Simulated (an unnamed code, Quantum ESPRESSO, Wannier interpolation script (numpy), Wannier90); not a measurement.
# MnPt3: anomalous Hall and Nernst conductivities from Wannier functions, part 3 of 3

How large a transverse current does the Berry curvature of MnPt3 drive, and how does it follow the filling?

Quantum ESPRESSO and Wannier90; PBE, plane waves, spinors with spin–orbit coupling; Wannier interpolation.

So far. Step 2 (Self-consistent run): The run ends ferromagnetic, in the typed pattern.

## 9. Interpolation on dense meshes

Level of this step: Wannier interpolation of PBE plane-wave DFT on spinors with spin-orbit coupling, PseudoDojo norm-conserving fully relativistic potentials; rigid bands, intrinsic parts; majority spin along the axis (Wannier interpolation script (numpy)).

The Berry curvature peaks sharply where spin–orbit coupling splits states near the Fermi energy, so the sum is repeated on finer meshes, and a temperature smooths the occupation step.

A script takes Wannier90's subspace and gauge as they are, with no iterations of its own, and reads the exact spin matrices. Pairs of states closer than 0.02 eV are damped in the spin and orbital sums (the key broadening serves the optics alone). Meshes are rounded to multiples of the Wannier mesh, and the results are averaged over the point group, which imposes its zeros and equalities. The key l_leaves_out drops the listed p shells from the orbital operator. Vectors are given as (σ_yz, σ_zx, σ_xy). The axis is that of the majority spin, which the programs print as a positive magnetization (up less down electrons); the magnetic moment of electrons points against their spin, so papers that count along it give the other sign.

Contents of berry.in:

```
seed = w
model = wannier90
reduce_mesh = true
fermi_energy = 21.71210
temperature = 300
threads = 8
electrons = 37
moments = 0.000 -0.000 3.774  -0.000 0.000 0.115  -0.000 0.000 0.115  -0.000 -0.000 0.113
meshes = 20 20 20  44 44 44  64 64 64
outer_window = 11.66 64.55
frozen_window = 11.66 24.71
l_leaves_out = 2 5 8 11  # p shells of the metals
broadening = 0.05
plane = -0.5 -0.5 -0.0  1 0 0  0 1 0
plane_points = 61
node_window = 0.2
node_mesh = 10
```

Command:

```bash
$ python berry.py berry.in
```

Log:

```text
Wannier interpolation of Berry-phase quantities

 bands 146, functions 72, k-points 64 (4 4 4), neighbours 6
 states in the outer window: 134 to 145; frozen: 44 to 48
 subspace: Omega_I = 53.5756 A^2 [...]; least singular value of the projections 1.42e-01; [...]; share on the trial orbitals 0.9919
 total spread 66.5675 A^2
   n      centre (A)                     spread (A^2)
   1    0.1831    0.5851   -0.0539     0.9484
   2   -0.6449    0.0171    0.0096     0.9643
   3    0.0249    0.0214    0.6251     0.9474
   4   -0.0022    0.0001   -0.6521     0.9699
   5   -0.6345    0.0694   -0.0201     0.9868
   6    0.6455    0.0048    0.0061     0.9647
[...]
sums are averaged over 16 operations of the point group (8 with time reversal)
 Fermi level of the model for 37 electrons at 300 K: 21.6792 eV (-33 meV from the typed one)
 model ready after 30 s

 anomalous Hall conductivity at the Fermi level (S/cm)
   mesh            T = 0: yz          zx          xy    |  T: yz          zx          xy       seconds   points summed
   20   20   20          0.0         0.0     -1152.7  |         0.0         0.0     -1329.9      38.0      8000
   44   44   44          0.0         0.0     -1400.2  |         0.0         0.0     -1401.3      32.9      8064
   64   64   64          0.0         0.0     -1197.3  |         0.0         0.0     -1320.7      99.6     25920
 mesh 20 20 20: spin Hall z:xy x:yz y:zx     796.8    -184.5     313.5; orbital    1737.7    1435.0    1729.6; Nernst   0.000   0.000  -2.246
 mesh 44 44 44: spin Hall z:xy x:yz y:zx     807.6    -266.5     322.9; orbital    1767.8    1466.3    1726.4; Nernst   0.000   0.000  -1.567
 mesh 64 64 64: spin Hall z:xy x:yz y:zx     802.6    -253.5     330.9; orbital    1764.2    1457.0    1733.0; Nernst   0.000   0.000  -2.662
 largest part removed by the averaging on the shifted mesh 20 20 20 (noise of model and mesh): ahc 14, shc 59, ohc 59

 at the Fermi level, T = 300 K: states below 37.000, density of states 3.335 /eV a cell
 anomalous Nernst conductivity yz zx xy (A/(m K)):     0.000     0.000    -2.662
 plasma energies xx yy zz (eV):    5.102    5.102    5.177
 spin moment of the model (muB):    0.000    0.000    4.189
 orbital moment about the atoms (muB):   0.0000   0.0000   0.0446
 spin Hall conductivity ((hbar/e) S/cm); rows current, columns field
   x         0.0        0.0        0.0
             0.0        0.0     -253.5
             0.0     -330.9        0.0
   y         0.0        0.0      253.5
             0.0        0.0        0.0
           330.9        0.0        0.0
   z         0.0      802.6        0.0
          -802.6        0.0        0.0
             0.0        0.0        0.0
 orbital (atom-centred) Hall conductivity ((hbar/e) S/cm); rows current, columns field
   x         0.0        0.0        0.0
             0.0        0.0     1457.0
             0.0    -1733.0        0.0
   y         0.0        0.0    -1457.0
             0.0        0.0        0.0
          1733.0        0.0        0.0
   z         0.0     1764.2        0.0
         -1764.2        0.0        0.0
             0.0        0.0        0.0
[...]
curvature map on 61 x 61 points: largest |Omega| x y z (A^2)      105.3      104.3      445.7

 touching points of neighbouring bands within 0.2 eV: 34 found (53 s; the search isn't exhaustive)
    k (fractional)              lower band  E-EF (eV)  Chern number
   0.0285   0.0285   0.2214       35      -0.107       +1
  -0.0078  -0.0165  -0.0002       30       0.193 line or unresolved
   0.3015  -0.1585   0.0001       37       0.091 line or unresolved
   0.1721   0.3081   0.0003       37       0.022 line or unresolved
  -0.4991  -0.4996  -0.4642       38       0.048       -1
  -0.3590  -0.3576  -0.4840       37       0.042       +1
   0.4164  -0.4986  -0.4987       37       0.022 line or unresolved
  -0.4999   0.4164  -0.4971       37       0.024 line or unresolved
   0.0004  -0.0097  -0.1859       34      -0.018 line or unresolved
  -0.0737  -0.0668   0.0510       32      -0.027 line or unresolved
  -0.1188   0.0018  -0.0528       32      -0.080       +1
  -0.3572  -0.3560   0.4840       37       0.040       -1
   0.2055   0.0136   0.0000       36      -0.002 line or unresolved
   0.0223   0.2292  -0.0006       36      -0.100 line or unresolved
   0.3548   0.3532   0.4826       37       0.038       -1
  -0.3556   0.3555   0.4829       37       0.039       -1
   0.3541  -0.3552   0.4838       37       0.036       -1
   0.2021   0.0012   0.0491       35      -0.036       +1
  -0.0025   0.2019   0.0485       35      -0.036       +1
   0.4995   0.4992  -0.3985       37       0.088       -1
  -0.3546   0.3556  -0.4833       37       0.038       +1
   0.3581  -0.3587  -0.4840       37       0.040       +1
   0.3572   0.3557  -0.4837       37       0.040       +1
  -0.3834  -0.4996   0.3625       37       0.083       -1
  -0.4999  -0.3864   0.3685       37       0.086 line or unresolved
  -0.4998   0.4995  -0.4162       38       0.108       +1
  -0.2022  -0.0002   0.0484       35      -0.037       +1
   0.4997  -0.0994  -0.2016       38      -0.151       -1
   0.4996  -0.0996   0.2007       38      -0.148 line or unresolved
  -0.0997   0.4994  -0.2023       38      -0.152 line or unresolved
  -0.0024  -0.2029   0.0499       35      -0.039       +1
  -0.0998  -0.4991   0.2019       38      -0.151 line or unresolved
  -0.4989   0.0986   0.2014       38      -0.151 line or unresolved
   0.1000   0.4980   0.2020       38      -0.151 line or unresolved

 done after 294 s
```

The job ended after 4.9 min (8 threads of Arm Neoverse N1, shared host; peak memory 1 GiB).

Counting electrons on the dense mesh moves the Fermi energy by -33 meV from the typed one; the mesh and smearing of the self-consistent run and the miss of the model all enter. All sums of the script use the moved value.

The model follows the run's bands within 1.5 eV of the Fermi energy to 6.6 meV r.m.s. and 37 meV at worst, inside the 50 and 400 meV that were set as limits.

On the meshes from coarse to fine the Hall conductivity along the spin axis at 300 K reads -1330, -1401 and -1321 S/cm. The last step changes it by about 6 %.

On the meshes from coarse to fine the spin Hall component z:xy at 300 K reads 797, 808 and 803 (hbar/e) S/cm. The last step changes it by under 1 %, so at the Fermi energy the sum has settled for this model.

T = 300 K, mesh [64, 64, 64]. The anomalous Hall conductivity, xy by shift of the Fermi energy, zero at the neutral filling:

```csv
shift of the Fermi energy (eV),"anomalous Hall conductivity, xy (S/cm)"
-1.50,1316
-1.25,454
-1.00,-806
-0.75,-1078
-0.50,-1939
-0.25,-2194
0.00,-1321
0.25,-826
0.50,-431
0.75,-369
1.00,-313
1.25,-133
1.50,134
```

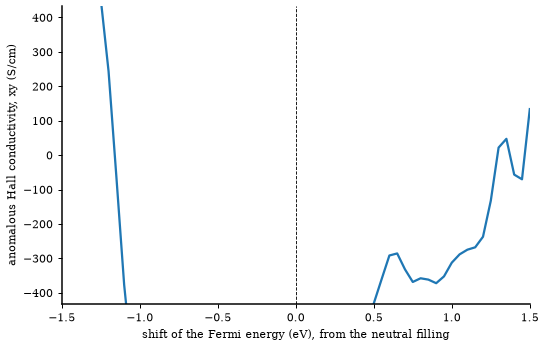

Anomalous Hall conductivity, xy against shift of the Fermi energy.

T = 300 K, mesh [64, 64, 64]. Spin Hall conductivity, z:xy against shift of the Fermi energy, zero at the neutral filling:

```csv
shift of the Fermi energy (eV),"spin Hall conductivity, z:xy ((hbar/e) S/cm)"
-1.50,-151
-1.25,-272
-1.00,39.3
-0.75,484
-0.50,1050
-0.25,1307
0.00,803
0.25,645
0.50,553
0.75,361
1.00,241
1.25,230
1.50,330
```

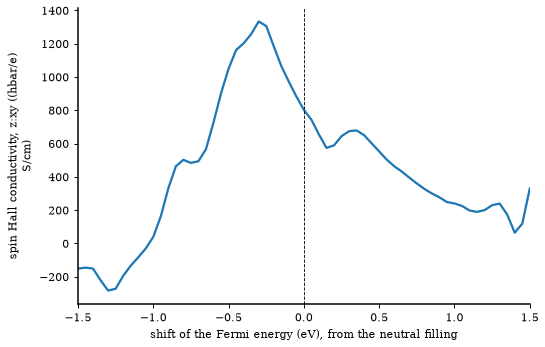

Spin Hall conductivity, z:xy against shift of the Fermi energy.

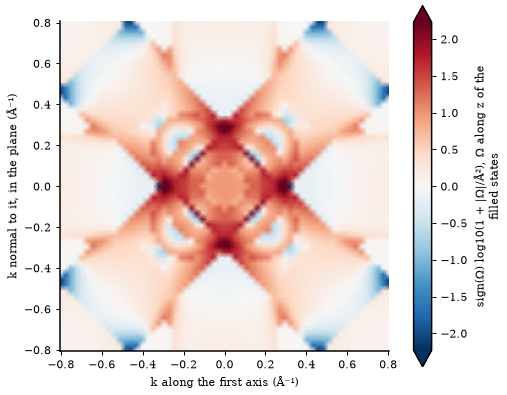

Sign(Ω) log10(1 + |Ω|/Å²), Ω along z of the filled states over k along [1.0, 0.0, 0.0] and k along [0.0, 1.0, 0.0].

Touching points found near the Fermi energy:

```csv
k1,k2,k3,lower band of the model,E - EF (eV),Chern number (0: line or unresolved)
0.0285,0.0285,0.2214,35,-0.107,1
-0.0078,-0.0165,-2.00e-4,30,0.193,0
0.3015,-0.1585,1.00e-4,37,0.091,0
0.1721,0.3081,3.00e-4,37,0.022,0
-0.4991,-0.4996,-0.4642,38,0.048,-1
-0.359,-0.3576,-0.484,37,0.042,1
0.4164,-0.4986,-0.4987,37,0.022,0
-0.4999,0.4164,-0.4971,37,0.024,0
4.00e-4,-0.0097,-0.1859,34,-0.018,0
-0.0737,-0.0668,0.051,32,-0.027,0
-0.1188,0.0018,-0.0528,32,-0.08,1
-0.3572,-0.356,0.484,37,0.04,-1
0.2055,0.0136,0,36,-0.002,0
0.0223,0.2292,-6.00e-4,36,-0.1,0
0.3548,0.3532,0.4826,37,0.038,-1
-0.3556,0.3555,0.4829,37,0.039,-1
0.3541,-0.3552,0.4838,37,0.036,-1
0.2021,0.0012,0.0491,35,-0.036,1
-0.0025,0.2019,0.0485,35,-0.036,1
0.4995,0.4992,-0.3985,37,0.088,-1
-0.3546,0.3556,-0.4833,37,0.038,1
0.3581,-0.3587,-0.484,37,0.04,1
0.3572,0.3557,-0.4837,37,0.04,1
-0.3834,-0.4996,0.3625,37,0.083,-1
-0.4999,-0.3864,0.3685,37,0.086,0
-0.4998,0.4995,-0.4162,38,0.108,1
-0.2022,-2.00e-4,0.0484,35,-0.037,1
0.4997,-0.0994,-0.2016,38,-0.151,-1
0.4996,-0.0996,0.2007,38,-0.148,0
-0.0997,0.4994,-0.2023,38,-0.152,0
-0.0024,-0.2029,0.0499,35,-0.039,1
-0.0998,-0.4991,0.2019,38,-0.151,0
-0.4989,0.0986,0.2014,38,-0.151,0
0.1,0.498,0.202,38,-0.151,0
```

Lorentzian half width 0.05 eV; sound only where both levels lie in the frozen window. The interband conductivity by photon energy:

```csv
photon energy (eV),Re xx = Re yy (S/cm),Re zz (S/cm),Re xy (S/cm),Im xy (S/cm)
0.000,3114,3476,-1302,0
0.500,4924,4808,-1464,-469
1.000,5184,5085,-420,-1409
1.500,5955,5744,-157,-1049
2.000,8078,8177,756,-1128
2.500,8823,8978,1508,39
3.000,8193,8341,-25,628
3.500,6122,6043,-437,102
4.000,4825,4771,-167,-189
4.500,3925,3947,-74,-186
5.000,3659,3623,12,-160
5.500,3475,3509,34,-206
6.000,3411,3411,-20,-66
```

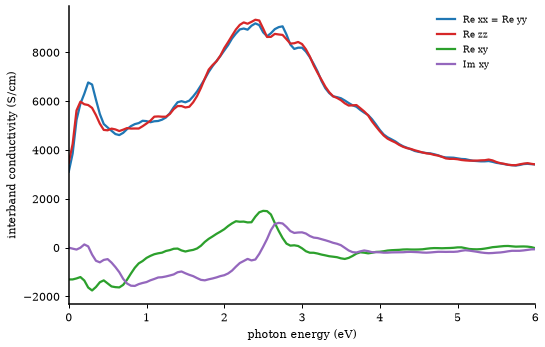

Interband conductivity, plotted against photon energy.

## 10. Spin Hall conductivity by postw90

postw90 gives one component by its own formula, as a check of size and sign.

Contents of w.win:

```
(the same file with)
berry = true
berry_task = shc
shc_method = qiao
berry_kmesh = 16 16 16
shc_alpha = 1
shc_beta = 2
shc_gamma = 3
kubo_adpt_smr = false
kubo_smr_fixed_en_width = 0.02
fermi_energy_min = 20.7121
fermi_energy_max = 22.7121
fermi_energy_step = 0.1
```

Command:

```bash
$ OMP_NUM_THREADS=1 mpirun -n 8 postw90.x w > shc.out
```

Log:

```text
[excerpt: banners, tables of k-points and intermediate centres left out]
                                    SYSTEM
                                    ------
                              Lattice Vectors (Ang)
                    a_1     3.900000   0.000000   0.000000
                    a_2     0.000000   3.900000   0.000000
                    a_3     0.000000   0.000000   3.900000
                   Unit Cell Volume:      59.31900  (Ang^3)
                        Reciprocal-Space Vectors (Ang^-1)
                    b_1     1.611073   0.000000   0.000000
                    b_2     0.000000   1.611073   0.000000
                    b_3     0.000000   0.000000   1.611073
 *----------------------------------------------------------------------------*
 |   Site       Fractional Coordinate          Cartesian Coordinate (Ang)     |
 +----------------------------------------------------------------------------+
 | mn   1   0.00000   0.00000   0.00000   |    0.00000   0.00000   0.00000    |
 | pt   1   0.00000   0.50000   0.50000   |    0.00000   1.95000   1.95000    |
 | pt   2   0.50000   0.00000   0.50000   |    1.95000   0.00000   1.95000    |
 | pt   3   0.50000   0.50000   0.00000   |    1.95000   1.95000   0.00000    |
 *----------------------------------------------------------------------------*
 *-------------------------------- POSTW90 -----------------------------------*
 |  Number of Wannier Functions               :                72             |
 |  Number of electrons per state             :                 1             |
 |  Scissor shift applied to conduction bands :             0.000             |
 |  Number of valence bands                   :       not defined             |
 |  Fermi energy     :      21 steps from   20.712 to   22.712 eV             |
[... cut ...]
 +----------------------------------------------------------------------------+
 | Completeness relation is fully satisfied [Eq. (B1), PRB 56, 12847 (1997)]  |
 +----------------------------------------------------------------------------+
 |                  b_k Vectors (Ang^-1) and Weights (Ang^2)                  |
 |                  ----------------------------------------                  |
 |            No.         b_k(x)      b_k(y)      b_k(z)        w_b           |
 |            ---        --------------------------------     --------        |
 +----------------------------------------------------------------------------+
 |                           b_k Directions (Ang^-1)                          |
 |                           -----------------------                          |
 |            No.           x           y           z                         |
 |            ---        --------------------------------                     |
 +----------------------------------------------------------------------------+
 Reading restart information from file w.chk :
 written on   at 20:53:49 ... done
 Reading overlaps from w.mmn in get_AA_R
 Reading spin matrices from w.spn in get_SS_R : Created
 Reading spin matrices from w.spn in get_SHC_R : Created
 Reading overlaps from w.mmn in get_SHC_R
 Properties calculated in module  b e r r y
   * Spin Hall Conductivity
     Qiao's SHC (Phys.Rev.B 98.214402)
     Fermi energy scan
 Calculation started
   k-points       wall      diff
 Interpolation grid: 16 16 16
 Using fixed smearing
       fixed smearing width    0.020 eV
 Output data files related to Spin Hall conductivity:
   * w-shc-fermiscan.dat
 All done: postw90 exiting
```

T = 0 K, mesh [16, 16, 16]. The spin Hall conductivity, z:xy by shift of the Fermi energy, zero at the Fermi energy typed for the model:

```csv
shift of the Fermi energy (eV),"spin Hall conductivity, z:xy ((hbar/e) S/cm)"
-1.000,-136
-0.900,148
-0.800,428
-0.700,64.3
-0.600,708
-0.500,1312
-0.400,1311
-0.300,1580
-0.200,512
-0.100,1042
0.000,982
0.100,441
0.200,607
0.300,498
0.400,482
0.500,500
0.600,276
0.700,320
0.800,174
0.900,113
1.000,239
```

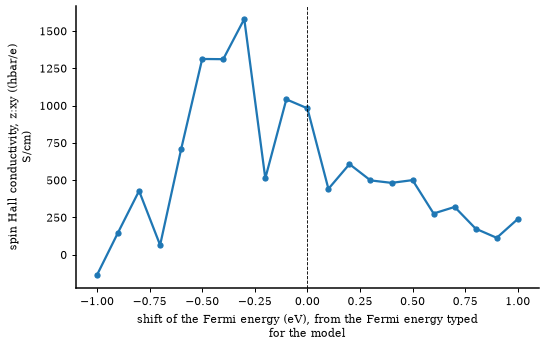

Spin Hall conductivity, z:xy, plotted against shift of the Fermi energy.

The scan is centred on the Fermi energy typed for the model. At zero temperature and on this coarse mesh it is a rough check: at zero shift it gives 982, and the dense sum at 300 K gave 803 for this component, at a Fermi energy moved by -33 meV.

## 11. By hand

The volume an atom is 14.83 Å³, and its cube root, d = 2.46 Å, serves as a length scale. One conductance quantum over that length gives (e²/h)/d = 3.874×10⁻⁵ S / 2.46×10⁻⁸ cm = 1575 S/cm. The computed -1321 S/cm is -0.84 of that. For a sample with a resistivity of 50 μΩ cm (σ = 2×10⁴ S/cm, a value assumed for the example) the Hall angle would be -1321/20000 = -6.6 %.

## 12. What came out

```
state                                                     : ferromagnetic
anomalous Hall conductivity at 300 K (yz, zx, xy)         : 0, 0, -1321 S/cm
anomalous Nernst conductivity at 300 K                    : 0, 0, -2.7 A/(m K), in doubt
spin Hall conductivity z:xy (spin:current,field) at 300 K : 803 (hbar/e) S/cm
Wannier functions                                         : 72, miss along the path 6.6 meV r.m.s. near the Fermi energy
```

At 300 K the intrinsic Hall conductivity along the spin axis is -1321 S/cm. The spin Hall conductivity z:xy is 803 (hbar/e) S/cm, a sizeable value. Within ±1.0 eV this spin Hall component is largest in size, about 1334, with the Fermi energy shifted by -0.30 eV; away from zero shift the mesh wasn't checked. In doubt: the Nernst value (not converged in the mesh). A shift of the Fermi energy by ±0.1 eV moves the largest component between -1765 and -905 S/cm, so doping, disorder or another functional can change it much. The curvature is concentrated in small spots (up to 446 Å² on the map), which is why the sums need dense meshes. The search found 19 touching points with a Chern number within 0.2 eV of the Fermi energy; their charges sum to +3, so the list is not whole. In the results only the spin Hall component with the spin along the moments is given; where spin–orbit splittings are small, it also hangs on the damping of close pairs (0.02 eV here). Only the intrinsic part is computed; wherever there are carriers, scattering adds side-jump and skew parts of either sign. The typed magnetic state was kept; it was not shown to be the lowest, and a real sample may order otherwise.

[Logs and program files are shortened in this print: banners, set-up blocks, solver, clock and traceback lines can be left out without a mark of their own.]

[Logs are printed without paths, hosts, clocks, repeated set-up lines and the standing remarks that a program may print on its own settings, such as how far it seeks lower states.]

[Hosts, paths, dates, database ids (printed as entryN), source tags and the programs' standing remarks are cut or masked in the printed files.]

[Where a cell is said to come from a database of computed structures, the database is the Materials Project.]

[Lattice constants of own cells that a recipe calls measured were typed without a cited source.]

[This study's Quantum ESPRESSO runs used version 7.5.]
